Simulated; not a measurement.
# Ca: a listed cell, distorted in several ways

How do energy, forces, pressure and gap of Ca change under swapped elements, distortions that keep the symmetry? Each case is one self-consistent run.

Computed with an electronic-structure code (DFT PBEsol, scalar-relativistic, plane waves, PAW, unless a step's input says otherwise).

### Step 1. Starting point

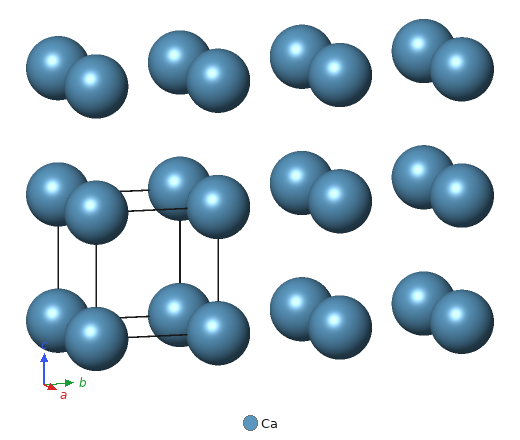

The starting structure, seen slightly off an axis (calcium blue). 1×3×2 cells are drawn. Atoms on the faces are drawn again on the opposite ones.

As a file:

```cif
data_structure
_symmetry_space_group_name_H-M 'Pm-3m'
_symmetry_Int_Tables_number 221
_cell_length_a 3.4887
_cell_length_b 3.4887
_cell_length_c 3.4887
_cell_angle_alpha 90.000
_cell_angle_beta 90.000
_cell_angle_gamma 90.000
_cell_volume 42.46
loop_
_atom_site_label
_atom_site_type_symbol
_atom_site_symmetry_multiplicity
_atom_site_Wyckoff_symbol
_atom_site_fract_x
_atom_site_fract_y
_atom_site_fract_z
_atom_site_occupancy
Ca1 Ca 1 a 0.00000 0.00000 0.00000 1
```

The structure comes from the Materials Project (structure only).

### Step 2. One element swapped, cell strained: Ca → Sr, first probe

What differs from the listed cell: Sr takes all sites of Ca, and lengths are scaled by 1.065 as a first guess of the size; strain xx, yy, zz, yz, xz, xy = +3.1, +3.1, +3.1, +0.0, +0.0, +0.0 %.

The input, input.yaml:

```yaml
crystal:
  lattice:
    - [3.8314511173, 0.0, 0.0]
    - [0.0, 3.8314511173, 0.0]
    - [0.0, 0.0, 3.8314511173]
  atoms:
    - { symbol: Sr, position: [0.0, 0.0, 0.0] }
basis:
  ecutwfc: 420
kpoints:
  mp_grid: { grid: [6, 6, 6] }
hamiltonian:
  xc: pbesol
scf:
  occupations: { method: gaussian, width: 0.1 }
output:
  forces: true
  stress: true
  eigenvalues: true
```

Command:

```sh
dft run input.yaml --threads 1 --pin off --max-ram 1331MiB --backend cpu --events-out ev --progress --plain --runs-dir out
```

Output, shortened:

```text
[...]
SCF converged after 6 iterations
Free energy (F): -3491.823238 eV
[...]
E sigma→0 (E₀):  -3491.819170 eV
Entropy (-TS):   -0.008136 eV (-8.136 meV/atom)
Fermi energy:    4.551222 eV
[...]
--- Forces (eV/Å), atoms counted from 1 ---
  atom   1  Sr    -0.00000000    -0.00000000     0.00000000
[...]
--- Stress (GPa, compression-positive) ---
       -0.368639       0.000000       0.000000
        0.000000      -0.368639       0.000000
        0.000000       0.000000      -0.368639
  P = ⅓ Tr σ = -0.3686 GPa (-3.686 kbar)
--- Band table (eV; the first three rows and the last of 20) ---
  k-point 0: bands = ["-32.0416", "-13.9004", "-13.9004", "-13.9004", "1.2460", "5.3754", "5.3754", "9.6785", "9.6785"]
[...]
```

Run time: 1.6 s. Hardware: 1 thread of an x86-64 CPU, shared host; peak memory 0.29 GiB.

### Step 3. Substitution of an element, cell strained: Ca → Sr

input.yaml: that of step 2 with these lines changed.

```diff
@@ -10,3 +10,3 @@
 kpoints:
-  mp_grid: { grid: [6, 6, 6] }
+  mp_grid: { grid: [12, 12, 12] }
 hamiltonian:
@@ -19 +19,2 @@
   eigenvalues: true
+  populations: true
```

Command:

```sh
dft run input.yaml --threads 1 --pin off --max-ram 1331MiB --backend cpu --events-out ev --progress --plain --runs-dir out
```

Output, shortened:

```text
Warning: RAYON_NUM_THREADS=1 ignored (pool sized by the plan → 1); use --threads N
[...]
Pseudopotentials: kind: paw
Pseudopotential: Sr, paw, valence charge 10, recommended cutoff 420 eV (normal), Sr.paw
Functional definition: PBEsol
[...]
Crystal: 1 atoms, lattice volume = 56.246 Å³
Basis set: ecut = 420 eV, 1045 PW (Γ), exchange–correlation on 54×54×54 points (8 copies of the dense FFT grid, shifted against one another)
Bands: 9, of which v1, the nominal top of the filled ones, is band 5 counted from 1 (4 counted from 0)
Symmetry: 48 space group operations
Space group: Pm-3m (ITA 221), of the structure as read, at distance tolerance 3.8e-5 Å
k-points: 84 of 1728
[...]
SCF iter   1: F=—  HF=-3491.826247 eV  |F-HF|=—  |Δ(HF+E_count)|=         —  Δρ=1.71e-3  dr2=2.48e-3  ethr=1.77e-3  ⟨swp⟩=6.8  Hψ=6602  notcnv=0
[...]
SCF iter   6: F=-3491.826748 eV  HF=-3491.826748 eV  |F-HF|=5.70e-10  |Δ(HF+E_count)|=   2.16e-8  Δρ=1.61e-6  dr2=1.00e-9  ethr=5.54e-10  ⟨swp⟩=4.6  Hψ=4505  notcnv=0
[...]
SCF converged after 6 iterations
Free energy (F): -3491.826748 eV
[...]
E sigma→0 (E₀):  -3491.824767 eV
Entropy (-TS):   -0.003962 eV (-3.962 meV/atom)
Fermi energy:    4.681368 eV
[...]
--- Forces (eV/Å), atoms counted from 1 ---
  atom   1  Sr    -0.00000000    -0.00000000     0.00000000
[...]
--- Stress (GPa, compression-positive) ---
       -0.482964       0.000000       0.000000
        0.000000      -0.482964       0.000000
        0.000000       0.000000      -0.482964
  P = ⅓ Tr σ = -0.4830 GPa (-4.830 kbar)
--- Band table (eV; the first three rows and the last of 84) ---
  k-point 0: bands = ["-32.0318", "-13.8911", "-13.8911", "-13.8911", "1.2472", "5.3811", "5.3811", "9.6842", "9.6842"]
[...]
--- Löwdin populations: 1 site ---
  site symbol       q [e]
     0     Sr      9.3043
  spilling = 0.069569 (of n_electrons = 10.000000)
```

Run time: 5.8 s. Hardware: 1 thread of an x86-64 CPU, shared host; peak memory 0.34 GiB.

By site:

```csv
atom,Löwdin electrons
Sr1,9.30
```

The Löwdin counts miss 0.70 of the 10 electrons, which the atomic orbitals do not span, so they are no charges.

### Step 4. A change within the space group

Against the listed cell: strain xx, yy, zz, yz, xz, xy = -3.7, -3.7, -3.7, +0.0, +0.0, +0.0 %.

The input, input.yaml:

```yaml
crystal:
  lattice:
    - [3.3595411689, 0.0, 0.0]
    - [0.0, 3.3595411689, 0.0]
    - [0.0, 0.0, 3.3595411689]
  atoms:
    - { symbol: Ca, position: [0.0, 0.0, 0.0] }
basis:
  ecutwfc: 420
kpoints:
  mp_grid: { grid: [12, 12, 12] }
hamiltonian:
  xc: pbesol
scf:
  occupations: { method: gaussian, width: 0.1 }
output:
  forces: true
  stress: true
  eigenvalues: true
  populations: true
  write_density: true
  write_potential: true
  elf: true
  volumetric_format: npy
```

Command:

```sh
dft run input.yaml --threads 1 --pin off --max-ram 1331MiB --backend cpu --events-out ev --progress --plain --runs-dir out
```

Output, shortened:

```text
Warning: RAYON_NUM_THREADS=1 ignored (pool sized by the plan → 1); use --threads N
[...]
[... 1 set-up line as earlier in the session ...]
Pseudopotential: Ca, paw, valence charge 10, recommended cutoff 420 eV (normal), Ca.paw
[... 1 set-up line as earlier in the session ...]
[...]
Crystal: 1 atoms, lattice volume = 37.918 Å³
Basis set: ecut = 420 eV, 739 PW (Γ), exchange–correlation on 48×48×48 points (8 copies of the dense FFT grid, shifted against one another)
Bands: 9, of which v1, the nominal top of the filled ones, is band 5 counted from 1 (4 counted from 0)
[... 1 set-up line as earlier in the session ...]
Space group: Pm-3m (ITA 221), of the structure as read, at distance tolerance 3.4e-5 Å
k-points: 84 of 1728
[...]
SCF iter   1: F=—  HF=-1793.333058 eV  |F-HF|=—  |Δ(HF+E_count)|=         —  Δρ=2.15e-3  dr2=1.53e-3  ethr=1.77e-3  ⟨swp⟩=5.9  Hψ=6082  notcnv=0
[...]
SCF iter   6: F=-1793.332635 eV  HF=-1793.332635 eV  |F-HF|=2.50e-12  |Δ(HF+E_count)|=  5.87e-11  Δρ=1.37e-7  dr2=4.58e-12  ethr=2.35e-12  ⟨swp⟩=3.8  Hψ=3211  notcnv=0
[...]
SCF converged after 6 iterations
Free energy (F): -1793.332635 eV
[...]
E sigma→0 (E₀):  -1793.331168 eV
Entropy (-TS):   -0.002933 eV (-2.933 meV/atom)
Fermi energy:    5.537263 eV
[...]
--- Forces (eV/Å), atoms counted from 1 ---
  atom   1  Ca     0.00000000     0.00000000     0.00000000
[...]
--- Stress (GPa, compression-positive) ---
        1.065313      -0.000000      -0.000000
        0.000000       1.065313       0.000000
        0.000000       0.000000       1.065313
  P = ⅓ Tr σ = 1.0653 GPa (10.653 kbar)
--- Band table (eV; the first three rows and the last of 84) ---
  k-point 0: bands = ["-36.2582", "-17.1830", "-17.1830", "-17.1830", "1.5067", "6.3285", "6.3285", "10.0929", "10.0929"]
[...]
--- Löwdin populations: 1 site ---
  site symbol       q [e]
     0     Ca      9.2325
  spilling = 0.076751 (of n_electrons = 10.000000)
```

Run time: 3.8 s. Hardware: 1 thread of an x86-64 CPU, shared host; peak memory 0.32 GiB.

Per atom:

```csv
atom,Löwdin electrons
Ca1,9.23
```

The Löwdin counts miss 0.77 of the 10 electrons, which the atomic orbitals do not span, so they are no charges.

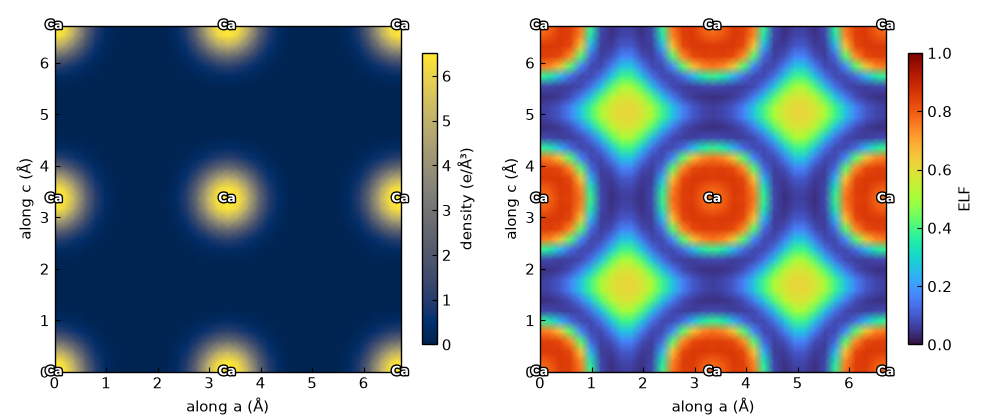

Density (left) and ELF (right) in a lattice plane of the grid's cell (edges 3.36 and 3.36 Å, at 0.000 of the third edge), which holds Ca. Only atoms in the plane are labelled. Both are smooth fields of the valence electrons: close to the nuclei they are not physical.

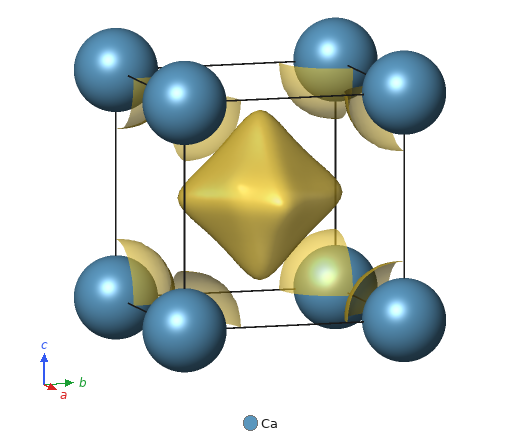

Surface of ELF = 0.64, drawn in one cell.

The highest ELF values outside the cores: 0.70 between the atoms, 2.7 Å from Ca.

### Step 5. Substitution of an element, cell strained: Ca → Sr, first probe

The change: Sr takes all sites of Ca, and lengths are scaled by 1.065 as a first guess of the size; strain xx, yy, zz, yz, xz, xy = +1.7, +1.7, +1.7, +0.0, +0.0, +0.0 %.

The input, input.yaml:

```yaml
crystal:
  lattice:
    - [3.7764375044, 0.0, 0.0]
    - [0.0, 3.7764375044, 0.0]
    - [0.0, 0.0, 3.7764375044]
  atoms:
    - { symbol: Sr, position: [0.0, 0.0, 0.0] }
basis:
  ecutwfc: 420
kpoints:
  mp_grid: { grid: [6, 6, 6] }
hamiltonian:
  xc: pbesol
scf:
  occupations: { method: gaussian, width: 0.1 }
output:
  forces: true
  stress: true
  eigenvalues: true
```

Command:

```sh
dft run input.yaml --threads 1 --pin off --max-ram 1331MiB --backend cpu --events-out ev --progress --plain --runs-dir out
```

Output, shortened:

```text
Warning: RAYON_NUM_THREADS=1 ignored (pool sized by the plan → 1); use --threads N
[...]
[... 3 set-up lines as earlier in the session ...]
[...]
Crystal: 1 atoms, lattice volume = 53.858 Å³
Basis set: ecut = 420 eV, 1021 PW (Γ), exchange–correlation on 54×54×54 points (8 copies of the dense FFT grid, shifted against one another)
Bands: 9, of which v1, the nominal top of the filled ones, is band 5 counted from 1 (4 counted from 0)
[... 2 set-up lines as earlier in the session ...]
k-points: 20 of 216
[...]
SCF iter   1: F=—  HF=-3491.825884 eV  |F-HF|=—  |Δ(HF+E_count)|=         —  Δρ=1.52e-3  dr2=2.04e-3  ethr=1.77e-3  ⟨swp⟩=6.8  Hψ=1563  notcnv=0
[...]
SCF iter   6: F=-3491.825985 eV  HF=-3491.825985 eV  |F-HF|=2.88e-10  |Δ(HF+E_count)|=   1.76e-8  Δρ=1.42e-6  dr2=5.60e-10  ethr=6.55e-10  ⟨swp⟩=4.2  Hψ=1033  notcnv=0
[...]
SCF converged after 6 iterations
Free energy (F): -3491.825985 eV
[...]
E sigma→0 (E₀):  -3491.822414 eV
Entropy (-TS):   -0.007142 eV (-7.142 meV/atom)
Fermi energy:    4.840142 eV
[...]
--- Forces (eV/Å), atoms counted from 1 ---
  atom   1  Sr    -0.00000000    -0.00000000     0.00000000
[...]
--- Stress (GPa, compression-positive) ---
        0.014582      -0.000000      -0.000000
       -0.000000       0.014582       0.000000
        0.000000       0.000000       0.014582
  P = ⅓ Tr σ = 0.0146 GPa (0.146 kbar)
--- Band table (eV; the first three rows and the last of 20) ---
  k-point 0: bands = ["-31.6783", "-13.5227", "-13.5227", "-13.5227", "1.4860", "5.6535", "5.6535", "10.1517", "10.1517"]
[...]
```

Run time: 1.6 s. Hardware: 1 thread of an x86-64 CPU, shared host; peak memory 0.29 GiB.

### Step 6. One element swapped, cell strained: Ca → Sr

input.yaml: that of step 5 with these lines changed.

```diff
@@ -10,3 +10,3 @@
 kpoints:
-  mp_grid: { grid: [6, 6, 6] }
+  mp_grid: { grid: [12, 12, 12] }
 hamiltonian:
```

Command:

```sh
dft run input.yaml --threads 1 --pin off --max-ram 1331MiB --backend cpu --events-out ev --progress --plain --runs-dir out
```

Output, shortened:

```text
Warning: RAYON_NUM_THREADS=1 ignored (pool sized by the plan → 1); use --threads N
[...]
[... 3 set-up lines as earlier in the session ...]
[...]
Crystal: 1 atoms, lattice volume = 53.858 Å³
Basis set: ecut = 420 eV, 1021 PW (Γ), exchange–correlation on 54×54×54 points (8 copies of the dense FFT grid, shifted against one another)
Bands: 9, of which v1, the nominal top of the filled ones, is band 5 counted from 1 (4 counted from 0)
[... 2 set-up lines as earlier in the session ...]
k-points: 84 of 1728
[...]
SCF iter   1: F=—  HF=-3491.831213 eV  |F-HF|=—  |Δ(HF+E_count)|=         —  Δρ=1.62e-3  dr2=2.21e-3  ethr=1.77e-3  ⟨swp⟩=6.8  Hψ=6645  notcnv=0
[...]
SCF iter   6: F=-3491.831696 eV  HF=-3491.831696 eV  |F-HF|=8.37e-10  |Δ(HF+E_count)|=   1.63e-8  Δρ=1.85e-6  dr2=1.39e-9  ethr=4.46e-10  ⟨swp⟩=4.6  Hψ=4427  notcnv=0
[...]
SCF converged after 6 iterations
Free energy (F): -3491.831696 eV
[...]
E sigma→0 (E₀):  -3491.830194 eV
Entropy (-TS):   -0.003003 eV (-3.003 meV/atom)
Fermi energy:    4.958603 eV
[...]
--- Forces (eV/Å), atoms counted from 1 ---
  atom   1  Sr    -0.00000000    -0.00000000     0.00000000
[...]
--- Stress (GPa, compression-positive) ---
       -0.162353       0.000000       0.000000
        0.000000      -0.162353       0.000000
        0.000000       0.000000      -0.162353
  P = ⅓ Tr σ = -0.1624 GPa (-1.624 kbar)
--- Band table (eV; the first three rows and the last of 84) ---
  k-point 0: bands = ["-31.6763", "-13.5209", "-13.5209", "-13.5209", "1.4875", "5.6565", "5.6565", "10.1521", "10.1521"]
[...]
```

It took 4.3 s on 1 thread of an x86-64 CPU, shared host; peak memory 0.33 GiB.

[end of part 1 of 2]
